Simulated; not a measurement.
# P_Al (+2) in a 72-atom cell of AlPO4 (P3_121), part 2 of 2

One charge state (+2) of a antisite in AlPO4 (P3_121), run in a cell of 72 host atoms with 1 Al taken out and 1 P put in.

Plane-wave PAW DFT, PBEsol; relaxation and single points of a defect supercell at fixed charge in a uniform background.

So far: Starting point; Relaxing the atoms, PBEsol.

### 3. Single point on the relaxed structure

Level of this step: plane-wave PAW DFT, PBEsol; single point of a charged defect supercell on the structure relaxed with PBEsol.

The relaxed structure is kept and the sampling changed to a 2×2×2 shifted mesh. This run also reports how far each state near the gap is spread.

The sampling is now a 2×2×2 shifted mesh.

The input, qp2.point/input.yaml:

```yaml
crystal:
  checkpoint: "../qp2.relax.run"
  host: checkpoint
total_charge: 2
basis:
  ecutwfc: 420
  xc_grid: 2
hamiltonian:
  xc: pbesol
kpoints:
  mp_grid: { grid: [2, 2, 2], shift: [0.5, 0.5, 0.5] }
scf:
  occupations: { method: fermi_dirac, width: 0.01 }
  max_iter: 100
output:
  forces: true
  eigenvalues: true
  charged_corrections:
    epsilon: [2.41, 2.41, 2.45]
    static_epsilon: 4.71
    defect_position: [0.733586, 0.5, 0.333333]
  eigenstates: { localisation: true }
  populations: true
  band_densities: [{ bands: [v1, v1] }, { bands: [c1, c1] }]
  write_density: true
  write_potential: true
  volumetric_format: npy
checkpoint:
  read: "../qp2.relax.run"
  write: "../qp2.point.run"
  compress: false
  write_wavefunctions: false
  write_every: 100000
```

Launch:

```console
$ dft run input.yaml --threads 4 --pin off --max-ram 7536MiB --backend cpu --events-out ev --progress --plain --runs-dir out
```

Numbers of over 12 decimals in the logs are rounded to 6 here.

Log:

```text
[...]
crystal.checkpoint: the structure is that of <dir>, a `relax` run, at its step 7: its result, under pbesol at a charge of 2 e; 72 atoms read, 0 with a starting moment; crystal.structure_sha256 for this input is
[...]
Crystal: 72 atoms, lattice volume = 946.487 Å³
Basis set: ecut = 420 eV, 18493 PW (Γ), exchange–correlation on 144×144×150 points (8 copies of the dense FFT grid, shifted against one another)
Bands: 264, of which v1, the nominal top of the filled ones, is band 192 counted from 1 (191 counted from 0)
Symmetry: 1 space group operations
[...]
k-points: 4 of 8 (time reversal used)
[...]
SCF iter   5: F=-42386.028958 eV  HF=-42386.028958 eV  |F-HF|=1.19e-8  |Δ(HF+E_count)|=   8.47e-8  Δρ=2.16e-6  dr2=3.71e-8  ethr=2.60e-11  ⟨swp⟩=15.0  Hψ=7757  notcnv=0
SCF 1 converged in 5 iterations: F = -42386.028958 eV  dr2 = 3.71e-8
[...]
SCF converged after 5 iterations
Free energy (F): -42386.028958 eV
[...]
Internal energy: -42386.028958 eV  (E = F + TS)
E sigma→0 (E₀):  -42386.028958 eV
Fermi energy:    4.921113 eV
[...]
--- Forces (eV/Å), atoms counted from 1 ---
  atom   1  Al     0.00025574    -0.00635237     0.00074706
  atom   2  Al    -0.00049171    -0.00895840    -0.00822778
  [... 20 atoms left out ...]
  atom  23  P     -0.00797722    -0.00235955    -0.01408920
  [... 17 atoms left out ...]
  atom  41  P      0.00546931    -0.00448670    -0.00577693
  atom  42  P     -0.00644843    -0.00649913     0.01211858
  [... 1 atom left out ...]
  atom  44  O      0.00064535     0.00463728    -0.00071778
  [... 7 atoms left out ...]
  atom  52  O     -0.01101464     0.01855652     0.01030573
  [... 2 atoms left out ...]
  atom  55  P     -0.01888299    -0.00960648    -0.00458426
  [... 4 atoms left out ...]
  atom  60  P      0.00242199    -0.00275558     0.00259227
  [... 3 atoms left out ...]
  atom  64  O     -0.00323473    -0.00333255    -0.00045022
  atom  65  O      0.01528652    -0.00818226     0.00144925
  [... 1 atom left out ...]
  atom  67  O     -0.00323331     0.00559865     0.00503068
  [... 5 atoms left out ...]
  max |Σ_I F_I| component: 1.45e-4 eV/Å
--- Charged-cell corrections in eV (Makov–Payne, q = +2.000 e, ε = [2.410, 2.410, 2.450] of the electrons, 4.710 with the ions) ---
[...]
E_corr1          = +3.429954  (monopole, q²α_M/2ε̄L, of the cell on which ε is isotropic)
  F Makov-Payne    = n/a  (the rows are of the electrons' constant alone; dft place-levels tells what screens the charge)
[...]
--- Band table (eV) ---
[...]
[... further k-points left out ...]
--- Löwdin populations: 72 sites ---
  site symbol       q [e]
     0     Al      1.5814
     1     Al      1.5877
  [... 20 atoms left out ...]
    22      P      2.7609
  [... 17 atoms left out ...]
    40      P      2.7636
    41      P      2.7611
  [... 1 atom left out ...]
    43      O      6.6914
  [... 7 atoms left out ...]
    51      O      6.6930
  [... 2 atoms left out ...]
    54      P      2.7264
  [... 4 atoms left out ...]
    59      P      2.7638
  [... 3 atoms left out ...]
    63      O      6.7545
    64      O      6.6919
  [... 1 atom left out ...]
    66      O      6.6925
  [... 5 atoms left out ...]
  spilling = 0.014985 (of n_electrons = 384.000000)
--- Band densities, each state counted as filled ---
  window                                       electrons  max residual (eV)  cut levels
  bands: [v1, v1]                               2.000000             3.3e-9           0
  bands: [c1, c1]                               2.000000             1.2e-4           0
```

Wall time 53 s (4 threads of Intel Xeon 6975P-C (Granite Rapids), shared host); peak memory 4.5 GiB.

In the SCF lines HF is the Harris–Foulkes energy and dr2 the Hartree energy of the density residual, in eV; the loop may stop once dr2 is under the threshold and the program's other checks hold. Hψ counts applications of the Hamiltonian.

Under PBEsol at a 2×2×2 shifted mesh the largest force component on this structure is 0.02 eV/Å.

States next to the filling edge at the first k-point, on the run's own zero (eigenstates.tsv). The participation number counts the atoms that a state is spread over, of 72; bands count from 0.

| spin | band | energy (eV) | occupation | participation | largest share on | share |
| --- | --- | --- | --- | --- | --- | --- |
| both | 186 | 2.048 | 2.00 | 18.5 | O33 | 0.10 |
| both | 187 | 2.070 | 2.00 | 20.3 | O71 | 0.10 |
| both | 188 | 2.111 | 2.00 | 24.7 | O14 | 0.08 |
| both | 189 | 2.124 | 2.00 | 27.5 | O17 | 0.07 |
| both | 190 | 2.190 | 2.00 | 30.3 | O16 | 0.07 |
| both | 191 | 2.213 | 2.00 | 24.0 | O17 | 0.09 |
| both | 192 | 7.845 | 0.00 | 15.8 | P55 | 0.17 |
| both | 193 | 8.471 | 0.00 | 24.6 | P55 | 0.12 |
| both | 194 | 8.723 | 0.00 | 32.2 | P55 | 0.10 |
| both | 195 | 8.965 | 0.00 | 17.2 | P55 | 0.17 |
| both | 196 | 9.233 | 0.00 | 39.9 | P55 | 0.09 |

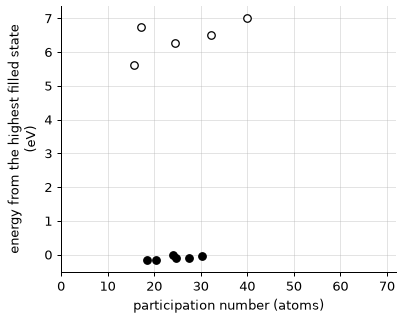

States next to the filling edge at the first k-point: energy against spread. Filled marks are occupied, open marks empty.

Under PBEsol at the first k-point of a 2×2×2 shifted mesh, the highest filled state is spread over 24 of 72 atoms, and the lowest empty one, 5.63 eV above it, is spread over 16 of 72 atoms.

Löwdin populations of the atoms near the centre, and their excess over far atoms of the same element, which can also hold differences between inequivalent host sites (the log counts sites from 0):

| atom | distance from the centre (Å) | electrons | excess |
| --- | --- | --- | --- |
| P55 | 0.12 | 2.726 | -0.041 |
| O67 | 1.47 | 6.692 | -0.089 |
| O52 | 1.48 | 6.693 | -0.089 |
| O44 | 1.61 | 6.691 | -0.090 |
| O65 | 1.62 | 6.692 | -0.090 |
| P60 | 3.02 | 2.764 | -0.003 |
| P41 | 3.03 | 2.764 | -0.003 |
| P42 | 3.12 | 2.761 | -0.006 |

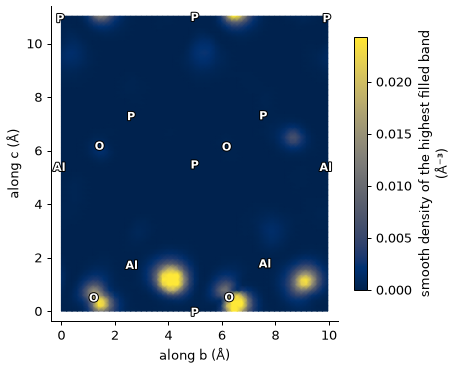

Smooth density of the highest filled band in the bc plane at fractional x = 0.734, through the centre, with atoms of Al and P and O within 0.45 Å of it.

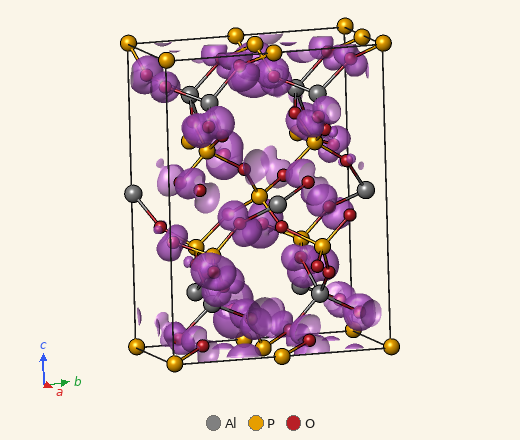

Surface of smooth density of the highest filled band = 0.0092 Å⁻³, which holds about 70 % of the integral of its size. Bonds to atoms that aren't drawn are left out.

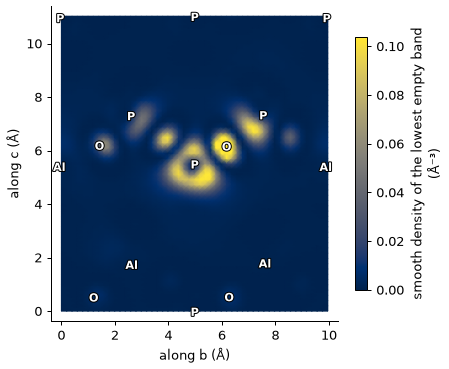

Smooth density of the lowest empty band in the bc plane at fractional x = 0.734, through the centre, with atoms of Al and P and O within 0.45 Å of it.

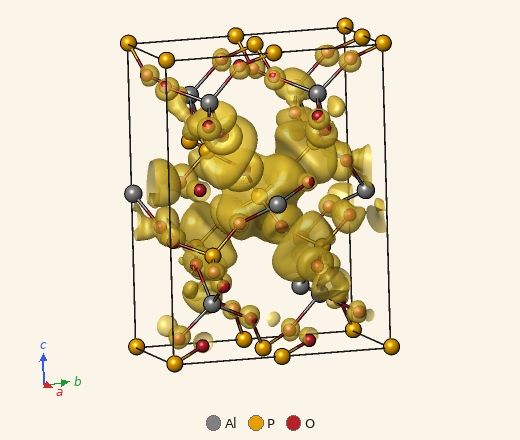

Surface of smooth density of the lowest empty band = 0.0034 Å⁻³, which holds about 70 % of the integral of its size. Bonds to atoms that aren't drawn are left out.

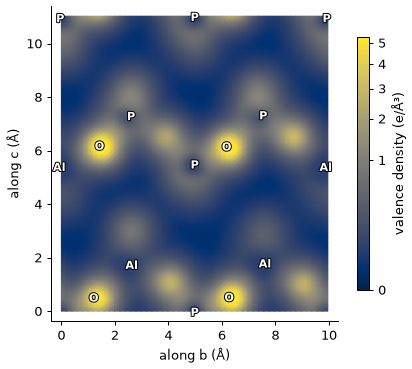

Valence density in the bc plane at fractional x = 0.734, through the centre, with atoms of Al and P and O within 0.45 Å of it. It is the smooth field of the valence electrons, not physical close to the nuclei. The colour scale is stretched toward low values.

### 4. Outcome

```yaml
charge: +2
total_moment: none, the run has no spin polarisation
energy_gained_in_the_first_finished_relaxation_of_this_state_as_set_up: 7.03 eV, from the randomly displaced start
largest_displacement_from_the_ideal_sites: 0.30 Å
neighbours_of_p55: O 1.54, O 1.54, O 1.54, O 1.55, P 3.07, P 3.07, P 3.07, P 3.07 Å
move_of_p55_off_its_site: 0.12 Å
highest_filled_state_at_the_first_k_point: spread over 24 of 72 atoms
lowest_empty_state_at_the_first_k_point: 5.63 eV above it, spread over 16 of 72 atoms
```

At charge +2 the cell relaxes by 7.03 eV from its start (a figure that depends in part on that start) in its first finished relaxation; after the last one (PBEsol) atoms stand up to 0.30 Å from the ideal sites; at the first k-point the highest filled state is spread over 24 of 72 atoms and the lowest empty one lies 5.63 eV above it. The energy fell by 7.034 eV from the randomly displaced start; against the sites as typed, O62 ends farthest off, by 0.30 Å, once the mean shift is taken out. What this leaves open: PBEsol makes the gap too small and tends to spread out bound carriers.

[Logs are printed without paths, hosts, clocks, repeated set-up lines and the standing remarks that a program may print on its own settings, such as how far it seeks lower states.]

[Hosts, paths, dates, database ids (printed as entryN), source tags and the programs' standing remarks are cut or masked in the printed files.]

[A defect's name tells the site on which it was built; relaxed atoms can leave that site.]

[For some hosts the program warned that the k-mesh of the response run may be too coarse for force constants and the static dielectric constant; such warnings are not shown here.]
